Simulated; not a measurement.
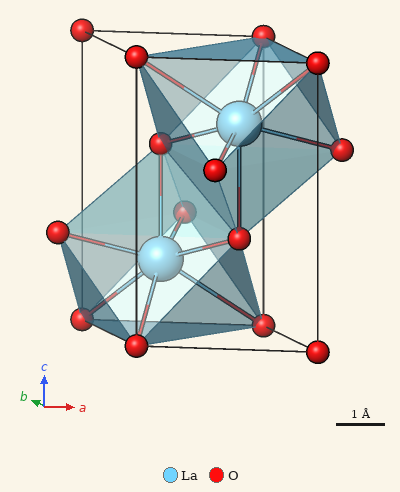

The structure as given in the input (polyhedral view of the cell of the calculation, seen slightly off an axis; polyhedra are completed across the faces of the cell).

**Single-point calculation of La₂O₃**

System: La₂O₃ (5 atoms in the cell).
Method: DFT, PBE, plane waves, PAW, no spin polarisation.

The structure derives from a Materials Project entry. Some settings of this run were made unusual or wrong on purpose.

The input
```yaml
crystal:
  lattice:
    - [3.9404522968, 0.0, 0.0]
    - [-1.9702261484, 3.4125317915, 0.0]
    - [0.0, 0.0, 6.1873408863]
  atoms:
    - { symbol: La, position: [0.6666666667, 0.3333333333, 0.7526276886] }
    - { symbol: La, position: [0.3333333333, 0.6666666667, 0.2473723114] }
    - { symbol: O, position: [0.6666666667, 0.3333333333, 0.354695103] }
    - { symbol: O, position: [0.3333333333, 0.6666666667, 0.645304897] }
    - { symbol: O, position: [0.0, 0.0, 0.0] }
basis:
  ecutwfc: "80 eV"
kpoints:
  mp_grid: { grid: [6, 6, 4] }
hamiltonian:
  xc: pbe
scf:
  occupations: { method: gaussian, width: 0.02 }
  max_iter: 100
output:
  forces: true
  eigenvalues: true
  stress: true
```

Launched with:
```bash
dft run input.yaml --threads 4 --pin off --max-ram 8192MiB --backend cpu --events-out ev --progress --plain --runs-dir out
```

Output
```
Warning: basis.ecutwfc = 80 eV is below the records' recommended 420 eV, and the density's cutoff is lower with it unless basis.ecutrho_ratio is high enough to keep the records' density cutoff: compare with a run at a higher cutoff
Engine: dft, x86_64-unknown-linux-gnu
Pseudopotentials: kind: paw
Pseudopotential: La, paw, valence charge 11, recommended cutoff 420 eV (normal), La.paw
Pseudopotential: O, paw, valence charge 6, recommended cutoff 420 eV (normal), O.paw
Functional definition: PBE
  parameter kappa = 0.804
  parameter beta = 0.06672455060314922
  exchange = pbe_x(kappa = kappa, mu = beta*pi^2/3)
  correlation = pbe_c(beta = beta)
Crystal: 5 atoms, lattice volume = 83.201 Å³
Basis set: ecut = 80 eV, 135 PW (Γ), exchange–correlation on 24×24×40 points (8 copies of the dense FFT grid, shifted against one another)
Bands: 25, of which v1, the nominal top of the filled ones, is band 20 counted from 1 (19 counted from 0)
Symmetry: 12 space group operations
Space group: P-3m1 (ITA 164), of the structure as read, at distance tolerance 4.4e-5 Å
k-points: 24 of 144
Non-local potential: La, projectors of the file, l = 0: 3, l = 1: 2, l = 2: 2, l = 3: 3
Non-local potential: O, projectors of the file, l = 0: 2, l = 1: 2, l = 2: 1
PAW form: soft (Blöchl's): semilocal exchange-correlation on the pseudo side does not see the compensation charge
PAW one-centre angular grid: La, 590 points (default); XC on 64 Gauss nodes
PAW one-centre angular grid: O, 110 points (default); XC on 64 Gauss nodes
Initial density: superposition of atomic densities (neutral atoms: chi_scale 0, normalization atom), corrected by the library's trained network
Initial wavefunctions: pseudopotential atomic-orbital guess
Functional: x = pbe(κ = 0.804, μ = 0.2195149727645171), c = pbe(β = 0.06672455060314922)
SCF iter   1: F=—  HF=-14080.961533 eV  |F-HF|=—  |Δ(HF+E_count)|=         —  Δρ=5.28e-1  dr2=2.02e2  ethr=1.77e-3  ⟨swp⟩=6.2  Hψ=2960  notcnv=0
preconditioner: auto → LDOS  [insulator: Δε(μ)=0.021 eV  Ē_g=13.510 eV  σ=0.020 eV  W_gap=0.53  n_scr=22 (ndim 8)  ℏωp=24.4 eV  f_vac=0.025  D(μ)=4.22/eV (n_scr^D=34)  ε∞_Penn≈4.3  β→1.0]
SCF iter   2: F=—  HF=-13988.208935 eV  |F-HF|=—  |Δ(HF+E_count)|=    9.28e1  Δρ=1.03e-1  dr2=8.04e0  ethr=1.77e-3  ⟨swp⟩=3.9  Hψ=1952  notcnv=0  defer=17
preconditioner: auto → Resta (q_TF=auto, 2.415 Å⁻¹)  ε∞=3.8  [insulator: Δε(μ)=2.720 eV  Ē_g=13.327 eV  σ=0.020 eV  W_gap=1.00  n_scr=22 (ndim 8)  ℏωp=22.3 eV  f_vac=0.022  D(μ)=0.00/eV (n_scr^D=0)  ε∞_Penn≈3.8  β→0.5]
SCF iter   3: F=—  HF=-13986.076335 eV  |F-HF|=—  |Δ(HF+E_count)|=    2.13e0  Δρ=3.92e-2  dr2=8.91e-1  ethr=1.77e-3  ⟨swp⟩=2.1  Hψ=1371  notcnv=0  defer=24
SCF iter   4: F=—  HF=-13985.972589 eV  |F-HF|=—  |Δ(HF+E_count)|=   1.04e-1  Δρ=5.71e-3  dr2=2.78e-2  ethr=1.77e-3  ⟨swp⟩=2.7  Hψ=1102  notcnv=0
automatic band count: iteration 4 solves 24 bands in place of 25: the levels show a gap, and the empty bands left out lie too high to hold charge; the band table lists the bands solved (type scf.n_extra_bands for more)
SCF iter   5: F=—  HF=-13985.973589 eV  |F-HF|=—  |Δ(HF+E_count)|=   1.00e-3  Δρ=1.01e-3  dr2=1.06e-3  ethr=6.94e-5  ⟨swp⟩=2.5  Hψ=1027  notcnv=0
SCF iter   6: F=—  HF=-13985.974100 eV  |F-HF|=—  |Δ(HF+E_count)|=   5.11e-4  Δρ=2.66e-4  dr2=1.14e-4  ethr=2.66e-6  ⟨swp⟩=2.3  Hψ=835  notcnv=0
SCF iter   7: F=—  HF=-13985.974145 eV  |F-HF|=—  |Δ(HF+E_count)|=   4.43e-5  Δρ=4.77e-5  dr2=2.59e-6  ethr=2.86e-7  ⟨swp⟩=2.0  Hψ=783  notcnv=0
SCF iter   8: F=—  HF=-13985.955094 eV  |F-HF|=—  |Δ(HF+E_count)|=   1.91e-2  Δρ=6.73e-5  dr2=5.10e-6  ethr=6.47e-9  ⟨swp⟩=3.3  Hψ=1361  notcnv=0
SCF iter   9: F=—  HF=-13985.955094 eV  |F-HF|=—  |Δ(HF+E_count)|=   5.21e-7  Δρ=4.24e-5  dr2=2.01e-6  ethr=6.47e-9  ⟨swp⟩=2.0  Hψ=768  notcnv=0
SCF iter  10: F=-13985.955093 eV  HF=-13985.955093 eV  |F-HF|=6.93e-10  |Δ(HF+E_count)|=   2.58e-7  Δρ=2.42e-6  dr2=3.73e-9  ethr=2.50e-10  ⟨swp⟩=2.5  Hψ=2083  notcnv=0
SCF 1 converged in 10 iterations: F = -13985.955093 eV  dr2 = 3.73e-9
  greatest PAW one-centre occupation: 1.201 electrons in one spin orbital (limit 2), on the La atom at site 1 (counted from 0), in its partial waves of l = 0
```

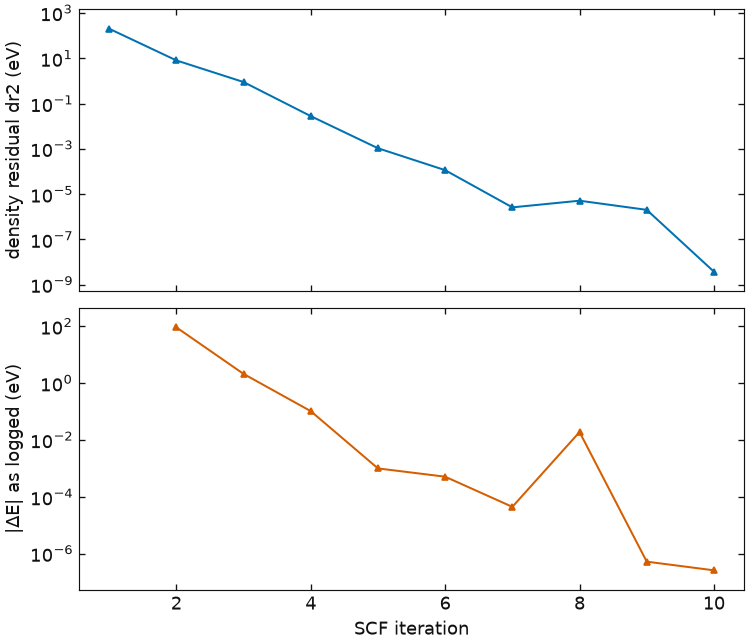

Convergence of the self-consistent field: density residual dr2 and size of the energy change against the SCF iteration. The residual falls almost steadily, with no more than small rises.

```
SCF converged after 10 iterations
Free energy (F): -13985.955093 eV
Harris-Foulkes:  -13985.955093 eV  (|F-HF|=6.93e-10)
Internal energy: -13985.955093 eV  (E = F + TS)
E sigma→0 (E₀):  -13985.955093 eV
Fermi energy:    13.871445 eV
--- Per-component energies (eV) ---
  E_band       = -29.056695
  E_kinetic    = 860.413363
  E_local      = -992.011704  (includes V_loc(G=0)·N_el)
  E_nonlocal   = 229.182290
  E_hartree    = 307.979097
  E_xc         = -512.764206
  E_vxc        = -595.886927  (∫ρ·V_xc dr)
  E_paw        = -11230.924080  (= ΣΔE_a)
  E_vpaw       = -146.781328  (= ΣTr[D̂ρ^β])
  E_aug_tail   = 0.068710  (compensation charges beyond the density's cutoff)
  E_ewald      = -2647.898562
  E_smearing   = -0.000000  (= −TS)
  E_closure    = 0.000000  (closes the sum)
  Σ components = -13985.955093   (vs F -13985.955093, Δ=0.00e0)
--- Forces (eV/Å), atoms counted from 1 ---
  atom   1  La    -0.00000000     0.00000000     1.25536124
  atom   2  La    -0.00000000    -0.00000000    -1.25536124
  atom   3  O     -0.00000000    -0.00000000    -1.53277384
  atom   4  O      0.00000000     0.00000000     1.53277384
  atom   5  O      0.00000000    -0.00000000     0.00000000
  max |Σ_I F_I| component: 2.22e-16 eV/Å
--- Stress (GPa, compression-positive) ---
       45.315431       0.000000      -0.000000
        0.000000      45.315431       0.000000
       -0.000000       0.000000      45.254766
  P = ⅓ Tr σ = 45.2952 GPa (452.952 kbar)
--- Band table (eV; the first three rows and the last of 24) ---
  k-point 0: bands = ["-19.9442", "-18.8908", "-16.7366", "-16.5742", "-16.2330", "-3.7493", "-3.0490", "-3.0490", "-2.9526", "-2.7174", "-2.7174", "8.5006", "9.3789", "9.4175", "9.4175", "9.7911", "9.7911", "9.8341", "11.1006", "11.1006", "15.0742", "16.5798", "16.5798", "17.0006"]
  k-point 1: bands = ["-19.4513", "-18.8872", "-16.5774", "-16.0480", "-15.5204", "-3.0129", "-2.8836", "-2.8836", "-2.7290", "-2.6659", "-2.6659", "8.7671", "9.1315", "9.1315", "10.3464", "10.3464", "10.5749", "11.8266", "11.9777", "11.9777", "16.9443", "17.0383", "17.0819", "17.0819"]
  k-point 2: bands = ["-19.2937", "-19.2068", "-17.0367", "-16.1184", "-16.0065", "-2.9899", "-2.9771", "-2.9771", "-2.9753", "-2.7828", "-2.7828", "7.6814", "8.6320", "8.6320", "10.1038", "10.1038", "10.6234", "11.0102", "11.8566", "11.8566", "17.0940", "17.2351", "17.2351", "18.2444"]
  k-point 23: bands = ["-18.6431", "-18.6431", "-17.1266", "-17.1266", "-16.5367", "-3.5068", "-3.3115", "-3.3115", "-3.2506", "-2.2532", "-2.2532", "8.4955", "8.4955", "9.4547", "10.8744", "10.9222", "10.9222", "12.0845", "12.0845", "12.6686", "17.1487", "17.6804", "18.1548", "19.3831"]
```

Outcome

```csv
quantity,value
outcome,converged
space group (tolerance 0.01 Å),P-3m1 (164)
electrons treated,40
free energy,−13985.9551 eV
Fermi energy,13.871 eV
gap on the k-point mesh,2.41 eV
pressure,45.30 GPa
largest force (length of the vector),1.533 eV/Å
hardware,"4 threads of Intel Xeon @ 2.50GHz (Skylake/Cascade Lake), 189 GiB of memory available, shared host"
wall time,0.94 s (CPU time 2 s)
peak memory,0.3 GiB
```

What went wrong

A setting was made wrong on purpose: a cutoff far too low (`basis.ecutwfc`). The plane-wave basis is far from complete, so energies, forces and above all the stress are wrong. The run converged all the same; its numbers are those of the faulty input and shouldn't be used. Warnings of the run: the cutoff is below the recommended one.
